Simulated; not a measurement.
# CH5MoNO2: a short trajectory

What does CH5MoNO2 do in its first 100 fs at constant energy, with the temperature set to 500 K?

Program: an electronic-structure code, Gaussian basis. Level of theory: PBE/def2-SVP with D3(BJ) with three-body dispersion. These are calculated values, not measurements.

**1. The geometry**

An earlier PBE0-D4 in a triple-zeta def2 set relaxation fixed the geometry. Mo takes the def2 core potential; no spin-orbit term is included.

SMILES `[CH3][Mo]([NH2])(=[O])=[O]`, 10 atoms, charge 0, spin multiplicity 1.

Atoms are counted from 1 here; the program's logs count them from 0.

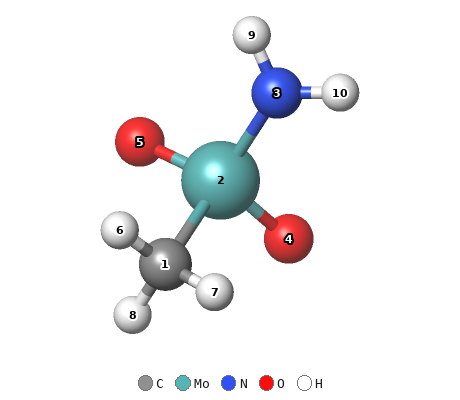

The geometry (carbon grey, molybdenum teal, nitrogen blue, oxygen red, hydrogen white); atoms are numbered from 1 in the order of the file.

**2. Dynamics**

in.yaml reads:

```yaml
crystal:
  periodic: [false, false, false]
  atoms:
    - {symbol: C, position_ang: [-1.528527, -0.243859, 0.008962]}
    - {symbol: Mo, position_ang: [0.398333, 0.375611, -0.579411]}
    - {symbol: N, position_ang: [1.623366, -0.195832, 0.787862]}
    - {symbol: O, position_ang: [0.693380, -0.377793, -2.052543]}
    - {symbol: O, position_ang: [0.323892, 2.049829, -0.706845]}
    - {symbol: H, position_ang: [-1.789149, 0.216674, 0.964796]}
    - {symbol: H, position_ang: [-1.553759, -1.331840, 0.105336]}
    - {symbol: H, position_ang: [-2.253633, 0.065768, -0.747461]}
    - {symbol: H, position_ang: [1.974748, 0.416358, 1.510930]}
    - {symbol: H, position_ang: [2.194351, -1.026014, 0.711375]}
basis:
  gaussian: {orbitals: def2-SVP}
hamiltonian: {xc: {name: PBE}, dispersion: d3bjatm}
md: {timestep: 2 fs, n_steps: 50, ensemble: nve, temperature: 500, initial_velocities: maxwell_boltzmann, seed: 660}
```

Run with:

```console
> dft run in.yaml --threads 4 --pin off --events-out ev --progress --plain --max-ram 10444MiB
```

Standard output:

```text
Functional definition: PBE
  name "PBE"
  cite "Perdew, Burke & Ernzerhof, Phys. Rev. Lett. 77, 3865 (1996) doi:10.1103/PhysRevLett.77.3865"
  parent pbe
  parameter kappa = 0.804
  parameter beta = 0.06672455060314922
  exchange = pbe_x(kappa = kappa, mu = beta*pi^2/3)
  correlation = pbe_c(beta = beta)
1209 factors; their error is unknown
mean field evaluation 1: about -8525.1839 eV, gradient 1.1e2 eV
mean field evaluation 2: about -8318.3809 eV, gradient 3.1e2 eV
mean field evaluation 4: about -8548.8299 eV, gradient 2.7e1 eV
mean field evaluation 8: about -8550.4286 eV, gradient 1.1e0 eV
mean field evaluation 16: about -8550.3822 eV, gradient 1.6e-2 eV
mean field -8550.38220665 eV, -314.2207504373 hartree, gradient 1.3e-5 eV, S^2 0.000000; 0 other end points of the search recorded, 0 dependent functions left out
the calculation of the forces begins
reference -8550.38228053 eV, -314.2207531524 hartree; 24, 24 occupied and 88, 88 virtual orbitals, 1209 factors
md step     0: t =     0.00 fs  T =   500.0 K  F+E_penalty+E_count = -8550.61291869 eV  E_kin = 0.517040 eV  conserved = -8550.09587869 eV  (34 SCF iters)
these checks for a lower state are left out or cut short: starts, cluster_reference, orbital_swaps, neighbouring_geometries, increment
1209 factors; their error is unknown
mean field -8550.21415635 eV, -314.2145747027 hartree, gradient 2.2e-5 eV, S^2 0.000000; 0 other end points of the search recorded, 0 dependent functions left out
the calculation of the forces begins
reference -8550.21423015 eV, -314.2145774145 hartree; 24, 24 occupied and 88, 88 virtual orbitals, 1209 factors
md step     1: t =     2.00 fs  T =   385.5 K  F+E_penalty+E_count = -8550.44462537 eV  E_kin = 0.398631 eV  conserved = -8550.04599482 eV  (34 SCF iters, 25 dispersion substeps)
these checks for a lower state are left out or cut short: starts, cluster_reference, orbital_swaps, neighbouring_geometries, increment
1209 factors; their error is unknown
mean field evaluation 32: about -8550.0928 eV, gradient 3.3e0 eV
mean field -8550.07236844 eV, -314.2093640929 hartree, gradient 1.9e-5 eV, S^2 0.000000; 0 other end points of the search recorded, 0 dependent functions left out
the calculation of the forces begins
reference -8550.07244225 eV, -314.2093668053 hartree; 24, 24 occupied and 88, 88 virtual orbitals, 1209 factors
md step     2: t =     4.00 fs  T =   268.3 K  F+E_penalty+E_count = -8550.30322591 eV  E_kin = 0.277436 eV  conserved = -8550.02578997 eV  (34 SCF iters, 25 dispersion substeps)
[... from here on, the SCF cycles and remarks between the steps are left out ...]
md step     3: t =     6.00 fs  T =   383.9 K  F+E_penalty+E_count = -8550.47788636 eV  E_kin = 0.396993 eV  conserved = -8550.08089345 eV  (34 SCF iters, 25 dispersion substeps)
md step     4: t =     8.00 fs  T =   270.8 K  F+E_penalty+E_count = -8550.31052698 eV  E_kin = 0.280002 eV  conserved = -8550.03052514 eV  (34 SCF iters, 25 dispersion substeps)
md step     5: t =    10.00 fs  T =   341.7 K  F+E_penalty+E_count = -8550.42726260 eV  E_kin = 0.353316 eV  conserved = -8550.07394621 eV  (34 SCF iters, 25 dispersion substeps)
md step     6: t =    12.00 fs  T =   379.8 K  F+E_penalty+E_count = -8550.45901808 eV  E_kin = 0.392758 eV  conserved = -8550.06625963 eV  (34 SCF iters, 25 dispersion substeps)
md step     7: t =    14.00 fs  T =   248.2 K  F+E_penalty+E_count = -8550.29948368 eV  E_kin = 0.256631 eV  conserved = -8550.04285273 eV  (34 SCF iters, 25 dispersion substeps)
md step     8: t =    16.00 fs  T =   269.0 K  F+E_penalty+E_count = -8550.32749956 eV  E_kin = 0.278137 eV  conserved = -8550.04936208 eV  (34 SCF iters, 25 dispersion substeps)
md step     9: t =    18.00 fs  T =   249.6 K  F+E_penalty+E_count = -8550.34360122 eV  E_kin = 0.258076 eV  conserved = -8550.08552490 eV  (34 SCF iters, 25 dispersion substeps)
md step    10: t =    20.00 fs  T =   157.2 K  F+E_penalty+E_count = -8550.17946796 eV  E_kin = 0.162552 eV  conserved = -8550.01691546 eV  (35 SCF iters, 25 dispersion substeps)
md step    11: t =    22.00 fs  T =   321.3 K  F+E_penalty+E_count = -8550.41030398 eV  E_kin = 0.332296 eV  conserved = -8550.07800754 eV  (34 SCF iters, 25 dispersion substeps)
md step    12: t =    24.00 fs  T =   248.7 K  F+E_penalty+E_count = -8550.29742534 eV  E_kin = 0.257132 eV  conserved = -8550.04029323 eV  (34 SCF iters, 25 dispersion substeps)
md step    13: t =    26.00 fs  T =   262.9 K  F+E_penalty+E_count = -8550.30873178 eV  E_kin = 0.271906 eV  conserved = -8550.03682595 eV  (34 SCF iters, 25 dispersion substeps)
md step    14: t =    28.00 fs  T =   353.3 K  F+E_penalty+E_count = -8550.45781427 eV  E_kin = 0.365319 eV  conserved = -8550.09249567 eV  (34 SCF iters, 25 dispersion substeps)
md step    15: t =    30.00 fs  T =   169.5 K  F+E_penalty+E_count = -8550.17533430 eV  E_kin = 0.175292 eV  conserved = -8550.00004221 eV  (34 SCF iters, 25 dispersion substeps)
md step    16: t =    32.00 fs  T =   258.4 K  F+E_penalty+E_count = -8550.34355155 eV  E_kin = 0.267195 eV  conserved = -8550.07635683 eV  (34 SCF iters, 25 dispersion substeps)
md step    17: t =    34.00 fs  T =   226.6 K  F+E_penalty+E_count = -8550.27906818 eV  E_kin = 0.234346 eV  conserved = -8550.04472206 eV  (34 SCF iters, 25 dispersion substeps)
md step    18: t =    36.00 fs  T =   196.8 K  F+E_penalty+E_count = -8550.23661152 eV  E_kin = 0.203478 eV  conserved = -8550.03313316 eV  (34 SCF iters, 25 dispersion substeps)
md step    19: t =    38.00 fs  T =   311.2 K  F+E_penalty+E_count = -8550.39299374 eV  E_kin = 0.321793 eV  conserved = -8550.07120114 eV  (36 SCF iters, 25 dispersion substeps)
md step    20: t =    40.00 fs  T =   235.5 K  F+E_penalty+E_count = -8550.27810531 eV  E_kin = 0.243555 eV  conserved = -8550.03455003 eV  (34 SCF iters, 25 dispersion substeps)
md step    21: t =    42.00 fs  T =   227.8 K  F+E_penalty+E_count = -8550.29344074 eV  E_kin = 0.235549 eV  conserved = -8550.05789174 eV  (34 SCF iters, 25 dispersion substeps)
md step    22: t =    44.00 fs  T =   244.6 K  F+E_penalty+E_count = -8550.31455061 eV  E_kin = 0.252940 eV  conserved = -8550.06161072 eV  (34 SCF iters, 25 dispersion substeps)
md step    23: t =    46.00 fs  T =   183.4 K  F+E_penalty+E_count = -8550.23048135 eV  E_kin = 0.189643 eV  conserved = -8550.04083854 eV  (34 SCF iters, 25 dispersion substeps)
md step    24: t =    48.00 fs  T =   253.8 K  F+E_penalty+E_count = -8550.31571453 eV  E_kin = 0.262433 eV  conserved = -8550.05328116 eV  (34 SCF iters, 25 dispersion substeps)
md step    25: t =    50.00 fs  T =   301.5 K  F+E_penalty+E_count = -8550.38315215 eV  E_kin = 0.311781 eV  conserved = -8550.07137151 eV  (34 SCF iters, 25 dispersion substeps)
md step    26: t =    52.00 fs  T =   219.4 K  F+E_penalty+E_count = -8550.26705033 eV  E_kin = 0.226849 eV  conserved = -8550.04020109 eV  (34 SCF iters, 25 dispersion substeps)
md step    27: t =    54.00 fs  T =   256.2 K  F+E_penalty+E_count = -8550.34379405 eV  E_kin = 0.264912 eV  conserved = -8550.07888161 eV  (34 SCF iters, 25 dispersion substeps)
md step    28: t =    56.00 fs  T =   171.4 K  F+E_penalty+E_count = -8550.21881032 eV  E_kin = 0.177264 eV  conserved = -8550.04154629 eV  (34 SCF iters, 25 dispersion substeps)
md step    29: t =    58.00 fs  T =   204.7 K  F+E_penalty+E_count = -8550.25790851 eV  E_kin = 0.211683 eV  conserved = -8550.04622519 eV  (34 SCF iters, 25 dispersion substeps)
md step    30: t =    60.00 fs  T =   309.6 K  F+E_penalty+E_count = -8550.40154271 eV  E_kin = 0.320121 eV  conserved = -8550.08142124 eV  (34 SCF iters, 25 dispersion substeps)
md step    31: t =    62.00 fs  T =   250.6 K  F+E_penalty+E_count = -8550.30131767 eV  E_kin = 0.259134 eV  conserved = -8550.04218368 eV  (34 SCF iters, 25 dispersion substeps)
md step    32: t =    64.00 fs  T =   271.9 K  F+E_penalty+E_count = -8550.34770866 eV  E_kin = 0.281149 eV  conserved = -8550.06655986 eV  (34 SCF iters, 25 dispersion substeps)
md step    33: t =    66.00 fs  T =   192.3 K  F+E_penalty+E_count = -8550.24753455 eV  E_kin = 0.198829 eV  conserved = -8550.04870601 eV  (34 SCF iters, 25 dispersion substeps)
md step    34: t =    68.00 fs  T =   136.0 K  F+E_penalty+E_count = -8550.18240399 eV  E_kin = 0.140631 eV  conserved = -8550.04177335 eV  (34 SCF iters, 25 dispersion substeps)
md step    35: t =    70.00 fs  T =   223.5 K  F+E_penalty+E_count = -8550.28196717 eV  E_kin = 0.231162 eV  conserved = -8550.05080495 eV  (35 SCF iters, 25 dispersion substeps)
md step    36: t =    72.00 fs  T =   282.8 K  F+E_penalty+E_count = -8550.35994929 eV  E_kin = 0.292421 eV  conserved = -8550.06752864 eV  (34 SCF iters, 25 dispersion substeps)
md step    37: t =    74.00 fs  T =   290.9 K  F+E_penalty+E_count = -8550.33601277 eV  E_kin = 0.300814 eV  conserved = -8550.03519859 eV  (34 SCF iters, 25 dispersion substeps)
md step    38: t =    76.00 fs  T =   362.2 K  F+E_penalty+E_count = -8550.45116092 eV  E_kin = 0.374590 eV  conserved = -8550.07657071 eV  (34 SCF iters, 25 dispersion substeps)
md step    39: t =    78.00 fs  T =   225.6 K  F+E_penalty+E_count = -8550.26329643 eV  E_kin = 0.233323 eV  conserved = -8550.02997321 eV  (34 SCF iters, 25 dispersion substeps)
md step    40: t =    80.00 fs  T =   269.0 K  F+E_penalty+E_count = -8550.33375216 eV  E_kin = 0.278212 eV  conserved = -8550.05553988 eV  (34 SCF iters, 25 dispersion substeps)
md step    41: t =    82.00 fs  T =   310.8 K  F+E_penalty+E_count = -8550.38616449 eV  E_kin = 0.321365 eV  conserved = -8550.06479950 eV  (36 SCF iters, 25 dispersion substeps)
md step    42: t =    84.00 fs  T =   275.6 K  F+E_penalty+E_count = -8550.30643149 eV  E_kin = 0.284944 eV  conserved = -8550.02148741 eV  (34 SCF iters, 25 dispersion substeps)
md step    43: t =    86.00 fs  T =   416.2 K  F+E_penalty+E_count = -8550.52628470 eV  E_kin = 0.430360 eV  conserved = -8550.09592440 eV  (34 SCF iters, 25 dispersion substeps)
md step    44: t =    88.00 fs  T =   303.8 K  F+E_penalty+E_count = -8550.34630651 eV  E_kin = 0.314174 eV  conserved = -8550.03213255 eV  (34 SCF iters, 25 dispersion substeps)
md step    45: t =    90.00 fs  T =   276.1 K  F+E_penalty+E_count = -8550.33649335 eV  E_kin = 0.285489 eV  conserved = -8550.05100458 eV  (34 SCF iters, 25 dispersion substeps)
md step    46: t =    92.00 fs  T =   304.5 K  F+E_penalty+E_count = -8550.37765915 eV  E_kin = 0.314836 eV  conserved = -8550.06282274 eV  (34 SCF iters, 25 dispersion substeps)
md step    47: t =    94.00 fs  T =   237.7 K  F+E_penalty+E_count = -8550.28941926 eV  E_kin = 0.245850 eV  conserved = -8550.04356973 eV  (34 SCF iters, 25 dispersion substeps)
md step    48: t =    96.00 fs  T =   304.4 K  F+E_penalty+E_count = -8550.38463431 eV  E_kin = 0.314764 eV  conserved = -8550.06986985 eV  (34 SCF iters, 25 dispersion substeps)
md step    49: t =    98.00 fs  T =   331.5 K  F+E_penalty+E_count = -8550.41540785 eV  E_kin = 0.342829 eV  conserved = -8550.07257902 eV  (34 SCF iters, 25 dispersion substeps)
these checks for a lower state are left out or cut short: starts, cluster_reference, orbital_swaps, neighbouring_geometries, increment
1209 factors; their error is unknown
mean field -8550.01388603 eV, -314.2072149042 hartree, gradient 2.1e-5 eV, S^2 0.000000; 0 other end points of the search recorded, 0 dependent functions left out
the calculation of the forces begins
reference -8550.01395844 eV, -314.2072175651 hartree; 24, 24 occupied and 88, 88 virtual orbitals, 1209 factors
1209 factors; their error is unknown
mean field evaluation 448: about -8550.0139 eV, gradient 2.6e-3 eV
mean field -8550.01388603 eV, -314.2072149042 hartree, gradient 3.2e-5 eV, S^2 0.000000; 1 other end points of the search recorded, 0 dependent functions left out
the calculation of the forces begins
reference -8550.01395844 eV, -314.2072175651 hartree; 24, 24 occupied and 88, 88 virtual orbitals, 1209 factors
md step    50: t =   100.00 fs  T =   197.7 K  F+E_penalty+E_count = -8550.24020713 eV  E_kin = 0.204422 eV  conserved = -8550.03578492 eV  (36 SCF iters, 25 dispersion substeps)
Total energy: -8550.24027954 eV, -314.2155347119 hartree
Atom 0 at    -1.621993    -0.253380    -0.030666 Å, force    -0.279814    -0.905901     1.332477 eV/Å
Atom 1 at     0.397852     0.362696    -0.576072 Å, force    -1.029501    -0.802238     1.226338 eV/Å
Atom 2 at     1.667315    -0.123311     0.807439 Å, force     0.859501     0.737249     0.787849 eV/Å
Atom 3 at     0.666440    -0.372871    -2.060889 Å, force     0.380949    -0.473038    -1.086579 eV/Å
Atom 4 at     0.392376     2.035532    -0.697961 Å, force    -0.148700     1.343147    -0.199417 eV/Å
Atom 5 at    -1.712916    -0.382065     1.180339 Å, force     0.196877     0.083651    -2.589909 eV/Å
Atom 6 at    -1.808359    -1.258476    -0.598947 Å, force     0.176242     1.276721     1.066355 eV/Å
Atom 7 at    -2.425561     0.477228    -0.344023 Å, force     0.565208    -0.352977     0.116575 eV/Å
Atom 8 at     1.869875     0.667849     1.491039 Å, force    -0.164232    -1.038262    -0.768672 eV/Å
Atom 9 at     2.538909    -0.679735     0.690355 Å, force    -0.556531     0.131647     0.114982 eV/Å
Dipole moment:     0.255556    -0.247415     0.642362 e Å
```

It took 40 s on 4 threads of AMD EPYC 9R14, shared host; peak memory 0.43 GiB.

**3. The trajectory**

One row in 4; energies are counted from the first frame:

| time (fs) | T (K) | potential (meV) | conserved (meV) | C1–H8 (Å) |
| --- | --- | --- | --- | --- |
| 0.0 | 500 | 0.0 | 0.00 | 1.093 |
| 8.0 | 271 | 302.4 | 65.35 | 1.030 |
| 16.0 | 269 | 285.4 | 46.52 | 1.168 |
| 24.0 | 249 | 315.5 | 55.59 | 1.210 |
| 32.0 | 258 | 269.4 | 19.52 | 1.098 |
| 40.0 | 236 | 334.8 | 61.33 | 1.022 |
| 48.0 | 254 | 297.2 | 42.60 | 1.130 |
| 56.0 | 171 | 394.1 | 54.33 | 1.195 |
| 64.0 | 272 | 265.2 | 29.32 | 1.119 |
| 72.0 | 283 | 253.0 | 28.35 | 1.051 |
| 80.0 | 269 | 279.2 | 40.34 | 1.116 |
| 88.0 | 304 | 266.6 | 63.75 | 1.161 |
| 96.0 | 304 | 228.3 | 26.01 | 1.117 |

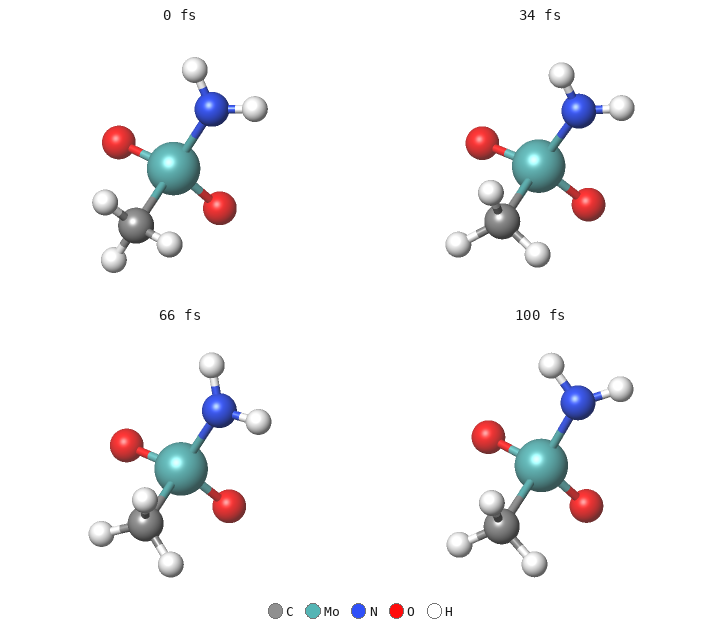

Four frames; sticks are those of the first frame.

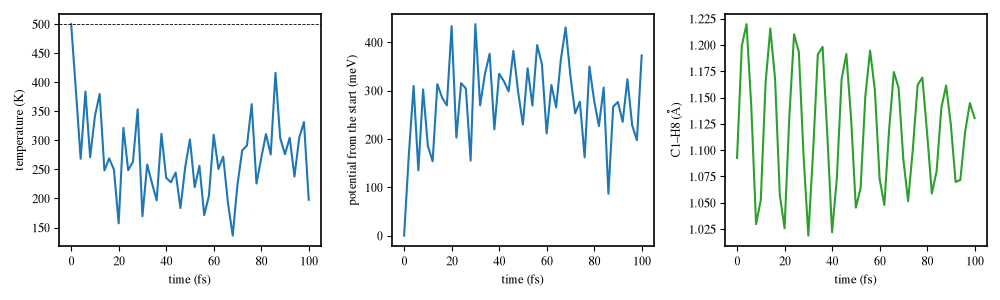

Temperature (the set value dashed), potential energy and the bond that swings most.

Positions (Å) and forces (eV/Å) at 100.0 fs:

```xyz
10

C    -1.622   -0.253   -0.031   -0.280   -0.906    1.332
Mo    0.398    0.363   -0.576   -1.030   -0.802    1.226
N     1.667   -0.123    0.807    0.860    0.737    0.788
O     0.666   -0.373   -2.061    0.381   -0.473   -1.087
O     0.392    2.036   -0.698   -0.149    1.343   -0.199
H    -1.713   -0.382    1.180    0.197    0.084   -2.590
H    -1.808   -1.258   -0.599    0.176    1.277    1.066
H    -2.426    0.477   -0.344    0.565   -0.353    0.117
H     1.870    0.668    1.491   -0.164   -1.038   -0.769
H     2.539   -0.680    0.690   -0.557    0.132    0.115
```

**4. What came out**

```
                              quantity                          value
                                length             50 steps of 2.0 fs
     temperature, first and last frame                     500, 198 K
              temperature, second half  mean 266 K, from 136 to 416 K
                swing of the potential                        438 meV
largest change of the conserved energy                      95.84 meV
                        range of C1–H8               1.019 to 1.220 Å
```

In words: The temperature starts at 500 K and ranges from 136 to 500 K; in so small a system it swings widely. The conserved energy moves by 95.84 meV, 21.9 % of the potential's swing: the step is long for the fastest motion. C1–H8 swings most, by 0.20 Å; no bond breaks. A run of 100 fs gives no averages.
